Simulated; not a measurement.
# AlH5InNO: single points with varied inputs

Aim: run AlH5InNO under a spread of inputs, and see what each costs and gives.

The runs use an electronic-structure code, Gaussian basis; the settings change from run to run.

### 1 The relaxed structure

An earlier PBE0-D4 in a triple-zeta def2 set relaxation fixed the geometry. In takes a core potential in def2 sets; no spin-orbit term is included.

SMILES `[NH2][InH][AlH][OH]`, 9 atoms, charge 0, spin multiplicity 1.

Atoms are counted from 1 here; the program's logs count them from 0.

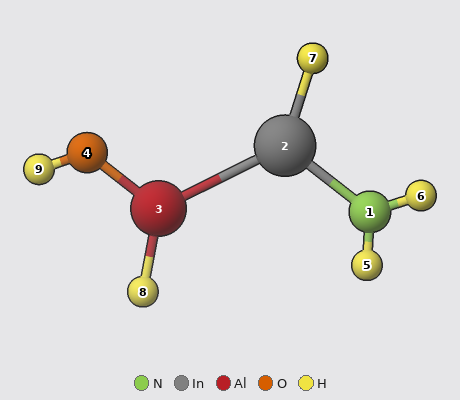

The geometry (nitrogen green, indium grey, aluminium red, oxygen orange, hydrogen yellow); atoms are numbered from 1 in the order of the file.

### 2 wB97X-V/def2-TZVPD

Set apart from the defaults: charge -1, multiplicity 2.

in.yaml

```yaml
crystal:
  periodic: [false, false, false]
  atoms:
    - {symbol: N, position_ang: [-0.419750, 0.549350, -2.326792]}
    - {symbol: In, position_ang: [-0.157776, 1.058318, -0.390011]}
    - {symbol: Al, position_ang: [0.287424, -0.966103, 1.269835]}
    - {symbol: O, position_ang: [0.513862, -0.533370, 2.900354]}
    - {symbol: H, position_ang: [-0.392020, -0.391679, -2.683192]}
    - {symbol: H, position_ang: [-0.596012, 1.209605, -3.066671]}
    - {symbol: H, position_ang: [-0.280019, 2.768667, -0.192339]}
    - {symbol: H, position_ang: [0.363031, -2.516357, 0.902028]}
    - {symbol: H, position_ang: [0.681270, -1.178432, 3.586787]}
basis:
  gaussian: {orbitals: def2-TZVPD}
total_charge: -1
magnetization: {spin_polarized: true, initial_magnetization: 1}
hamiltonian: {xc: {name: wB97X-V}}
output: {forces: true}
```

The run is started by

```bash
$ dft run in.yaml --threads 4 --pin off --events-out ev --progress --plain --max-ram 10444MiB
```

The program printed:

```text
Functional definition: wB97X-V
  name "wB97X-V"
  cite "Mardirossian & Head-Gordon, Phys. Chem. Chem. Phys. 16, 9904 (2014) doi:10.1039/C3CP54374A"
  cite "Becke, J. Chem. Phys. 107, 8554 (1997) doi:10.1063/1.475007"
  cite "Vydrov & Van Voorhis, J. Chem. Phys. 133, 244103 (2010) doi:10.1063/1.3521275"
  parameter omega = 0.3/bohr
  parameter cx = 0.167
  parameter cx1 = 0.603
  parameter cx2 = 1.194
  parameter css0 = 0.556
  parameter css1 = -0.257
  parameter cos0 = 1.219
  parameter cos1 = -1.850
  parameter b = 6.0
  parameter c = 0.01
  exchange = spin_sum(e_x_unif_sr(omega)*poly(b97_u_x, 1 - cx, cx1, cx2)) + cx*exact_x_sr(omega) + exact_x_lr(omega)
  correlation = spin_sum(e_c_pw_same_spin*poly(b97_u_same, css0, css1))
      + integral(e_c_pw_opposite_spin*poly(b97_u_opposite, cos0, cos1)) + vv10(b, c)
1384 factors; their error is unknown
481 factors; integrals over basis functions are off by at most 1.3e-5 eV
mean field evaluation 1: about -15386.3097 eV, gradient 3.1e1 eV
mean field evaluation 2: about -15385.9287 eV, gradient 3.5e1 eV
mean field evaluation 4: about -15390.2320 eV, gradient 9.3e-1 eV
mean field evaluation 8: about -15390.2750 eV, gradient 2.3e-1 eV
mean field evaluation 16: about -15390.2755 eV, gradient 3.6e-3 eV
mean field -15390.27549674 eV, -565.5821926017 hartree, gradient 5.8e-5 eV, S^2 0.754633; 2 other end points of the search recorded, 0 dependent functions left out
the calculation of the forces begins
reference -15390.27549511 eV, -565.5821925421 hartree; 28, 27 occupied and 193, 194 virtual orbitals, 1384 factors
Total energy: -15390.27549511 eV, -565.5821925421 hartree
Atom 0 at    -0.419750     0.549350    -2.326792 Å, force    -0.149769     0.062969    -0.902878 eV/Å
Atom 1 at    -0.157776     1.058318    -0.390011 Å, force     0.298822    -0.925489     1.361737 eV/Å
Atom 2 at     0.287424    -0.966103     1.269835 Å, force    -0.330092     0.903254    -1.550662 eV/Å
Atom 3 at     0.513862    -0.533370     2.900354 Å, force     0.197611     0.050470     1.251071 eV/Å
Atom 4 at    -0.392020    -0.391679    -2.683192 Å, force     0.001638    -0.040685    -0.014775 eV/Å
Atom 5 at    -0.596012     1.209605    -3.066671 Å, force    -0.018004    -0.024086    -0.124501 eV/Å
Atom 6 at    -0.280019     2.768667    -0.192339 Å, force    -0.034424     0.276834    -0.065306 eV/Å
Atom 7 at     0.363031    -2.516357     0.902028 Å, force     0.037197    -0.277582     0.076155 eV/Å
Atom 8 at     0.681270    -1.178432     3.586787 Å, force    -0.002977    -0.025686    -0.030842 eV/Å
Dipole moment:    -0.040291     0.116648    -0.193394 e Å
```

Wall time 25 s (4 threads of Arm Neoverse V1, shared host); peak memory 1.1 GiB.

Largest force 1.825 eV/Å, ⟨S²⟩ 0.755.

### 3 PBE0/def2-SVPD

Options: a point charge of 2.00 e beside it, D4 dispersion.

in.yaml, as its differences from that of step 2:

```diff
@@ -13,6 +13,4 @@
 basis:
-  gaussian: {orbitals: def2-TZVPD}
-total_charge: -1
-magnetization: {spin_polarized: true, initial_magnetization: 1}
-hamiltonian: {xc: {name: wB97X-V}}
+  gaussian: {orbitals: def2-SVPD, point_charges: [{charge: 2.00, position_ang: [4.682, -0.066, 0.388]}]}
+hamiltonian: {xc: {name: PBE0}, dispersion: d4}
 output: {forces: true}
```

The command is unchanged.

The program printed:

```text
Functional definition: PBE0
  name "PBE0"
  cite "Adamo & Barone, J. Chem. Phys. 110, 6158 (1999) doi:10.1063/1.478522"
  cite "Perdew, Burke & Ernzerhof, Phys. Rev. Lett. 77, 3865 (1996) doi:10.1103/PhysRevLett.77.3865"
  parent pbe
  parameter a = 0.25
  parameter kappa = 0.804
  parameter beta = 0.06672455060314922
  exchange = (1 - a)*pbe_x(kappa = kappa, mu = beta*pi^2/3) + a*exact_x
  correlation = pbe_c(beta = beta)
1448 factors; integrals over basis functions are off by at most 1.1e-3 eV
mean field evaluation 1: about -15367.0920 eV, gradient 7.8e1 eV
mean field evaluation 2: about -15306.4739 eV, gradient 1.6e2 eV
mean field evaluation 4: about -15378.2844 eV, gradient 2.1e1 eV
mean field evaluation 8: about -15379.3621 eV, gradient 4.1e-1 eV
mean field evaluation 16: about -15379.3626 eV, gradient 2.5e-4 eV
mean field -15379.36257285 eV, -565.1811500460 hartree, gradient 7.4e-5 eV, S^2 0.000000; 0 other end points of the search recorded, 0 dependent functions left out
the calculation of the forces begins
reference -15379.36262599 eV, -565.1811519987 hartree; 27, 27 occupied and 112, 112 virtual orbitals, 1448 factors
Total energy: -15379.49342439 eV, -565.1859587511 hartree
Atom 0 at    -0.419750     0.549350    -2.326792 Å, force     0.493897    -0.253998     0.207098 eV/Å
Atom 1 at    -0.157776     1.058318    -0.390011 Å, force     0.143191     0.685678    -0.090475 eV/Å
Atom 2 at     0.287424    -0.966103     1.269835 Å, force    -0.191489    -0.603089    -0.348972 eV/Å
Atom 3 at     0.513862    -0.533370     2.900354 Å, force     0.635785     0.318601     0.104149 eV/Å
Atom 4 at    -0.392020    -0.391679    -2.683192 Å, force    -0.068236    -0.257032    -0.148501 eV/Å
Atom 5 at    -0.596012     1.209605    -3.066671 Å, force    -0.275635     0.231693    -0.172142 eV/Å
Atom 6 at    -0.280019     2.768667    -0.192339 Å, force     0.073165    -0.132862     0.108439 eV/Å
Atom 7 at     0.363031    -2.516357     0.902028 Å, force     0.122439     0.079478    -0.041271 eV/Å
Atom 8 at     0.681270    -1.178432     3.586787 Å, force    -0.234416    -0.120463     0.343531 eV/Å
Dipole moment:    -1.027700    -0.203103    -0.183026 e Å
```

Wall time 2.8 s (4 threads of Arm Neoverse V1, shared host); peak memory 0.36 GiB.

Largest force 0.723 eV/Å, dipole 5.11 D.

### 4 wB97X/def2-TZVP

This run has relativity set to none.

in.yaml, as its differences from that of step 3:

```diff
@@ -13,4 +13,4 @@
 basis:
-  gaussian: {orbitals: def2-SVPD, point_charges: [{charge: 2.00, position_ang: [4.682, -0.066, 0.388]}]}
-hamiltonian: {xc: {name: PBE0}, dispersion: d4}
+  gaussian: {orbitals: def2-TZVP}
+hamiltonian: {xc: {name: wB97X}, pseudopotentials: {relativity: none}}
 output: {forces: true}
```

The command is unchanged.

The program printed:

```text
Functional definition: wB97X
  name "wB97X"
  cite "Chai & Head-Gordon, J. Chem. Phys. 128, 084106 (2008) doi:10.1063/1.2834918"
  cite "Becke, J. Chem. Phys. 107, 8554 (1997) doi:10.1063/1.475007"
  parameter omega = 0.3/bohr
  parameter cx = 0.157706
  parameter cx1 = 0.726479
  parameter cx2 = 1.04760
  parameter cx3 = -5.70635
  parameter cx4 = 13.2794
  parameter css1 = -4.33879
  parameter css2 = 18.2308
  parameter css3 = -31.7430
  parameter css4 = 17.2901
  parameter cos1 = 2.37031
  parameter cos2 = -11.3995
  parameter cos3 = 6.58405
  parameter cos4 = -3.78132
  # The coefficients of nought are those of the uniform gas.
  exchange = spin_sum(e_x_unif_sr(omega)*poly(b97_u_x, 1 - cx, cx1, cx2, cx3, cx4)) + cx*exact_x_sr(omega)
      + exact_x_lr(omega)
  correlation = spin_sum(e_c_pw_same_spin*poly(b97_u_same, 1, css1, css2, css3, css4))
      + integral(e_c_pw_opposite_spin*poly(b97_u_opposite, 1, cos1, cos2, cos3, cos4))
1222 factors; their error is unknown
309 factors; integrals over basis functions are off by at most 1.5e-5 eV
mean field evaluation 1: about -15381.5086 eV, gradient 7.8e1 eV
mean field evaluation 2: about -15373.1292 eV, gradient 1.0e2 eV
mean field evaluation 4: about -15392.5583 eV, gradient 3.3e0 eV
mean field evaluation 8: about -15392.5709 eV, gradient 6.6e-2 eV
mean field evaluation 16: about -15392.6037 eV, gradient 1.1e-4 eV
mean field -15392.60373031 eV, -565.6677536074 hartree, gradient 2.9e-5 eV, S^2 0.000000; 0 other end points of the search recorded, 0 dependent functions left out
the calculation of the forces begins
reference -15392.60368028 eV, -565.6677517687 hartree; 27, 27 occupied and 152, 152 virtual orbitals, 1222 factors
Total energy: -15392.60368028 eV, -565.6677517687 hartree
Atom 0 at    -0.419750     0.549350    -2.326792 Å, force    -0.006799     0.005900    -0.040647 eV/Å
Atom 1 at    -0.157776     1.058318    -0.390011 Å, force    -0.006141     0.015903    -0.027361 eV/Å
Atom 2 at     0.287424    -0.966103     1.269835 Å, force    -0.000343    -0.045863    -0.026292 eV/Å
Atom 3 at     0.513862    -0.533370     2.900354 Å, force     0.013784    -0.092717     0.035286 eV/Å
Atom 4 at    -0.392020    -0.391679    -2.683192 Å, force    -0.003598     0.047503     0.003327 eV/Å
Atom 5 at    -0.596012     1.209605    -3.066671 Å, force     0.008362    -0.045336     0.028235 eV/Å
Atom 6 at    -0.280019     2.768667    -0.192339 Å, force     0.005484    -0.039309     0.011197 eV/Å
Atom 7 at     0.363031    -2.516357     0.902028 Å, force    -0.004698     0.094423     0.021954 eV/Å
Atom 8 at     0.681270    -1.178432     3.586787 Å, force    -0.006051     0.059495    -0.005699 eV/Å
Dipole moment:     0.035415    -0.321683     0.042671 e Å
```

Wall time 8 s (4 threads of Arm Neoverse V1, shared host); peak memory 0.53 GiB.

Largest force 0.100 eV/Å, dipole 1.57 D.

### 5 BHLYP/def2-SVP

Options: atoms shaken by 0.15 Å.

in.yaml

```yaml
crystal:
  periodic: [false, false, false]
  atoms:
    - {symbol: N, position_ang: [-0.245319, 0.502482, -2.347573]}
    - {symbol: In, position_ang: [-0.120048, 1.087690, -0.498106]}
    - {symbol: Al, position_ang: [0.395126, -0.997572, 1.352844]}
    - {symbol: O, position_ang: [0.606901, -0.410196, 2.815904]}
    - {symbol: H, position_ang: [-0.342882, -0.385059, -2.679627]}
    - {symbol: H, position_ang: [-0.703740, 1.442000, -3.191061]}
    - {symbol: H, position_ang: [-0.239710, 2.602535, -0.357819]}
    - {symbol: H, position_ang: [0.381860, -2.821654, 0.897026]}
    - {symbol: H, position_ang: [0.595380, -1.025074, 3.471203]}
basis:
  gaussian: {orbitals: def2-SVP}
hamiltonian: {xc: {name: BHLYP}}
output: {forces: true}
```

The command is unchanged.

The program printed:

```text
Functional definition: BHLYP
  name "BHLYP"
  cite "Becke, J. Chem. Phys. 98, 1372 (1993) doi:10.1063/1.464304"
  cite "Becke, Phys. Rev. A 38, 3098 (1988) doi:10.1103/PhysRevA.38.3098"
  cite "Lee, Yang & Parr, Phys. Rev. B 37, 785 (1988) doi:10.1103/PhysRevB.37.785"
  parameter a = 0.5
  exchange = (1 - a)*b88_x + a*exact_x
  correlation = lyp_c
1028 factors; integrals over basis functions are off by at most 1.5e-3 eV
mean field evaluation 1: about -15368.7927 eV, gradient 6.9e1 eV
mean field evaluation 2: about -15352.9348 eV, gradient 1.0e2 eV
mean field evaluation 4: about -15378.0865 eV, gradient 6.9e0 eV
mean field evaluation 8: about -15378.4220 eV, gradient 2.8e-1 eV
mean field evaluation 16: about -15378.4222 eV, gradient 2.2e-4 eV
mean field -15378.42222411 eV, -565.1465928671 hartree, gradient 1.1e-5 eV, S^2 0.000000; 0 other end points of the search recorded, 0 dependent functions left out
the calculation of the forces begins
reference -15378.42241999 eV, -565.1466000654 hartree; 27, 27 occupied and 70, 70 virtual orbitals, 1028 factors
Total energy: -15378.42241999 eV, -565.1466000654 hartree
Atom 0 at    -0.245319     0.502482    -2.347573 Å, force    -1.735477     6.779318    -3.893836 eV/Å
Atom 1 at    -0.120048     1.087690    -0.498106 Å, force     0.708163    -3.805721     2.014849 eV/Å
Atom 2 at     0.395126    -0.997572     1.352844 Å, force    -0.886203    -2.274657    -5.779508 eV/Å
Atom 3 at     0.606901    -0.410196     2.815904 Å, force     0.475950     3.049299     1.204623 eV/Å
Atom 4 at    -0.342882    -0.385059    -2.679627 Å, force    -0.509662    -2.739997    -1.612474 eV/Å
Atom 5 at    -0.703740     1.442000    -3.191061 Å, force     2.025217    -4.622316     3.437533 eV/Å
Atom 6 at    -0.239710     2.602535    -0.357819 Å, force    -0.307959     3.695147     0.444397 eV/Å
Atom 7 at     0.381860    -2.821654     0.897026 Å, force     0.066084     2.136950     0.820217 eV/Å
Atom 8 at     0.595380    -1.025074     3.471203 Å, force     0.163887    -2.218022     3.364200 eV/Å
Dipole moment:    -0.126172    -0.102002     0.153298 e Å
```

It took 1.6 s on 4 threads of Arm Neoverse V1, shared host.

Largest force 8.008 eV/Å, dipole 1.07 D.

(Part 1 of 2 ends here.)
